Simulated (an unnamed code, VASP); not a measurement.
# Cross-check of Sr27HO27 between VASP and the unnamed code

One calculation is typed for both programs; each brings its own data sets and cutoff. How far apart do they land? The structure shown is the end of the VASP relaxation below.

Program: the unnamed code. Level of theory: plane waves, with VASP 6.6.1 beside it; single point at PBEsol. Results are calculated unless marked as measured.

### 1. Set-up

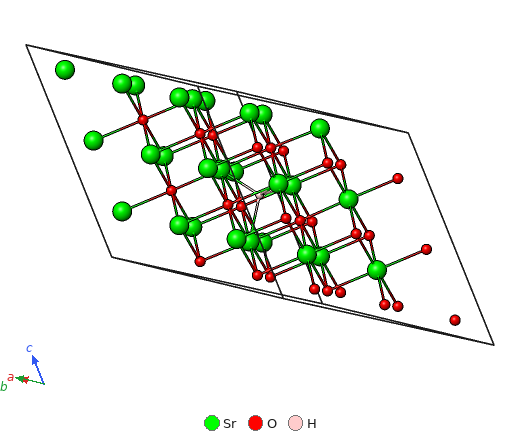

The cell as given, from a free direction (strontium green, oxygen red, hydrogen pink). Bonds to atoms that aren't drawn are left out.

The cell holds 55 atoms: 27 Sr, 27 O and 1 H. Its edges and angles: a = 10.888 Å, b = 10.888 Å, c = 10.888 Å, α = 60.0°, β = 60.0°, γ = 60.0°. It derives from SrO. Nearest the centre at fractional (0.083, 0.083, 0.083): H55 at 0.03 Å, Sr19 at 2.24 Å, Sr7 at 2.26 Å, Sr3 at 2.26 Å, Sr1 at 2.26 Å, O31 at 2.28 Å, O29 at 2.29 Å, O28 at 2.29 Å.

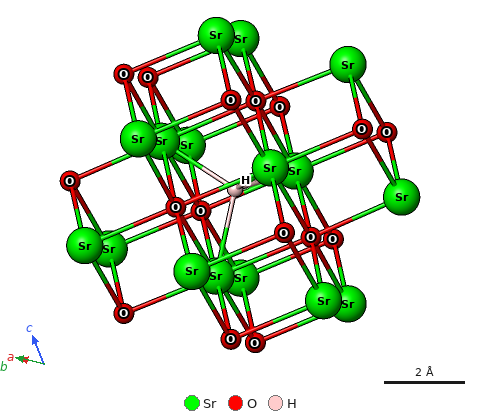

The atoms within 5 Å of the centre.

### 2. VASP: relaxation, PBEsol

This run makes the geometry at which the two programs are then compared.

Lines of VASP's logs that name or quote its potential files are left out.

Input file INCAR:

```
SYSTEM = Sr27HO27
PREC = Normal
ENCUT = 400
EDIFF = 1E-05
NELM = 120
ISMEAR = 0
SIGMA = 0.05
LREAL = Auto
ALGO = Fast
GGA = PS
ISPIN = 2
MAGMOM = 0 0 0.6 0 0 0 0 0 0 0 0 0 0 0 0 0 0 0 0.6 0 0 0 0 0 0 0 0 0 0 0 0.6 0 0 0 0 0 0 0 0 0 0 0 0 0 0 0 0 0 0 0 0 0 0 0 0.6
LORBIT = 11
LWAVE = True
LCHARG = .FALSE.
KPAR = 4
NCORE = 2
IBRION = 2
NSW = 50
ISIF = 2
EDIFFG = -0.03
POTIM = 0.4
MAXMIX = 40
ISYM = 0
```

Input file POSCAR:

```
Sr27HO27
1.0
    0.0000000000      7.6989000000      7.6989000000
    7.6989000000      0.0000000000      7.6989000000
    7.6989000000      7.6989000000      0.0000000000
Sr O H
27 27 1
Direct
    0.1674120700      0.1684167700      0.1654064900
    0.1666666700      0.1666666700      0.5000000000
    0.1646001600      0.1659909500      0.8390902900
    0.1666666700      0.5000000000      0.1666666700
    0.1666666700      0.5000000000      0.5000000000
    0.1666666700      0.5000000000      0.8333333300
    0.1676454100      0.8318537400      0.1697502500
    0.1666666700      0.8333333300      0.5000000000
    0.1666666700      0.8333333300      0.8333333300
    0.5000000000      0.1666666700      0.1666666700
    0.5000000000      0.1666666700      0.5000000000
    0.5000000000      0.1666666700      0.8333333300
    0.5000000000      0.5000000000      0.1666666700
    0.5000000000      0.5000000000      0.5000000000
    0.5000000000      0.5000000000      0.8333333300
    0.5000000000      0.8333333300      0.1666666700
    0.5000000000      0.8333333300      0.5000000000
    0.5000000000      0.8333333300      0.8333333300
    0.8374508300      0.1642242000      0.1640888200
    0.8333333300      0.1666666700      0.5000000000
    0.8333333300      0.1666666700      0.8333333300
    0.8333333300      0.5000000000      0.1666666700
    0.8333333300      0.5000000000      0.5000000000
    0.8333333300      0.5000000000      0.8333333300
    0.8333333300      0.8333333300      0.1666666700
    0.8333333300      0.8333333300      0.5000000000
    0.8333333300      0.8333333300      0.8333333300
    0.9983721400      0.9973760300      0.0001566200
    0.0048499000      0.9974147100      0.3309399400
    0.0000000000      0.0000000000      0.6666666700
    0.0027841800      0.3288627300      0.0033507500
    0.0000000000      0.3333333300      0.3333333300
    0.0000000000      0.3333333300      0.6666666700
    0.0000000000      0.6666666700      0.0000000000
    0.0000000000      0.6666666700      0.3333333300
    0.0000000000      0.6666666700      0.6666666700
    0.3373369000      0.9937299800      0.9975019900
    0.3333333300      0.0000000000      0.3333333300
    0.3333333300      0.0000000000      0.6666666700
    0.3333333300      0.3333333300      0.0000000000
    0.3333333300      0.3333333300      0.3333333300
    0.3333333300      0.3333333300      0.6666666700
    0.3333333300      0.6666666700      0.0000000000
    0.3333333300      0.6666666700      0.3333333300
    0.3333333300      0.6666666700      0.6666666700
    0.6666666700      0.0000000000      0.0000000000
    0.6666666700      0.0000000000      0.3333333300
    0.6666666700      0.0000000000      0.6666666700
    0.6666666700      0.3333333300      0.0000000000
    0.6666666700      0.3333333300      0.3333333300
    0.6666666700      0.3333333300      0.6666666700
    0.6666666700      0.6666666700      0.0000000000
    0.6666666700      0.6666666700      0.3333333300
    0.6666666700      0.6666666700      0.6666666700
    0.0874449500      0.0862999000      0.0783015000
```

Input file KPOINTS:

```
Automatic mesh
0
Gamma
2 2 2
0 0 0
```

PAW data sets: Sr_sv, O and H (PBE family, release 64).

The run is started by

```
$ mpirun -np 8 vasp_std
```

Numbers of over 12 decimals in the logs are rounded to 6 here.

Log:

```text
[banner, memory and clock lines left out]
running    8 mpi-ranks, on    1 nodes
[...]
|                                                                             |
|               ----> ADVICE to this user running VASP <----                  |
|                                                                             |
|     You enforced a specific xc type in the INCAR file but a different       |
|     [... a line on the potential file left out ...]
|     I HOPE YOU KNOW WHAT YOU ARE DOING!                                     |
|                                                                             |

 LDA part: xc-table for (Slater+PW92), standard interpolation
 POSCAR, INCAR and KPOINTS ok, starting setup
[...]
entering main loop
       N       E                     dE             d eps       ncg     rms          rms(c)
DAV:   1     0.285315897592E+04    0.28532E+04   -0.19583E+05  8320   0.132E+03
DAV:   2    -0.119408753866E+03   -0.29726E+04   -0.28592E+04 10136   0.350E+02
[...]
4 F= -.34265953E+03 E0= -.34265953E+03  d E =-.192192E-01  mag=     1.0000
[...]
WARNING in EDDRMM: call to ZHEGV failed, returncode =   6  3    211
   5 F= -.34266390E+03 E0= -.34266390E+03  d E =-.235896E-01  mag=     1.0000
[...]
WARNING in EDDRMM: call to ZHEGV failed, returncode =   6  3    213
   6 F= -.34266732E+03 E0= -.34266732E+03  d E =-.341869E-02  mag=     1.0001
[...]
WARNING in EDDRMM: call to ZHEGV failed, returncode =   6  3    168
WARNING in EDDRMM: call to ZHEGV failed, returncode =   6  3    170
WARNING in EDDRMM: call to ZHEGV failed, returncode =   6  3    214
   7 F= -.34266767E+03 E0= -.34266767E+03  d E =-.376846E-02  mag=     1.0000
[...]
WARNING in EDDRMM: call to ZHEGV failed, returncode =   6  3    179
   8 F= -.34266824E+03 E0= -.34266824E+03  d E =-.433813E-02  mag=     1.0000
   9 F= -.34266824E+03 E0= -.34266824E+03  d E =-.434278E-02  mag=     1.0000
  10 F= -.34266893E+03 E0= -.34266893E+03  d E =-.688733E-03  mag=     1.0001
 trial-energy change:   -0.000689  1 .order   -0.000688   -0.000920   -0.000456
 step:   3.3986(harm=  3.3986)  dis= 0.00500  next Energy=  -342.669152 (dE=-0.912E-03)
 reached required accuracy - stopping structural energy minimisation
 writing wavefunctions
```

Hardware: 8 MPI ranks of Intel Xeon Platinum 8488C (Sapphire Rapids), shared host.

Parts of OUTCAR (step 2):

```text
  FREE ENERGIE OF THE ION-ELECTRON SYSTEM (eV)
  ---------------------------------------------------
  free  energy   TOTEN  =      -342.6689291968 eV

  energy  without entropy=     -342.6689291968  energy(sigma->0) =     -342.66892920

 reached required accuracy - stopping structural energy minimisation

 magnetization (x)
# of ion       s       p       d       tot
------------------------------------------
    1       -0.000   0.001   0.008   0.008
    2       -0.000  -0.000   0.000   0.000
    3       -0.000   0.001   0.008   0.008
    4       -0.000  -0.000   0.000   0.000
    5       -0.000  -0.000   0.000   0.000
    6        0.000   0.000   0.001   0.002
    7       -0.000   0.001   0.008   0.008
    8        0.000   0.000   0.001   0.001
    9        0.000   0.000   0.001   0.001
   10       -0.000  -0.000   0.000   0.000
   11       -0.000  -0.000   0.000   0.000
   12        0.000   0.000   0.001   0.002
   13       -0.000  -0.000   0.000   0.000
[...]
--------------------------------------------------
tot          0.238   0.396   0.044   0.678
```

[end of part 1 of 2]

[Lines on the potential files, build, host, timing and source positions are cut from VASP's logs without a mark.]

[Logs are printed without paths, hosts, clocks, repeated set-up lines and the standing remarks that a program may print on its own settings, such as how far it seeks lower states.]

[Hosts, paths, dates, database ids (printed as entryN), source tags and the programs' standing remarks are cut or masked in the printed files.]
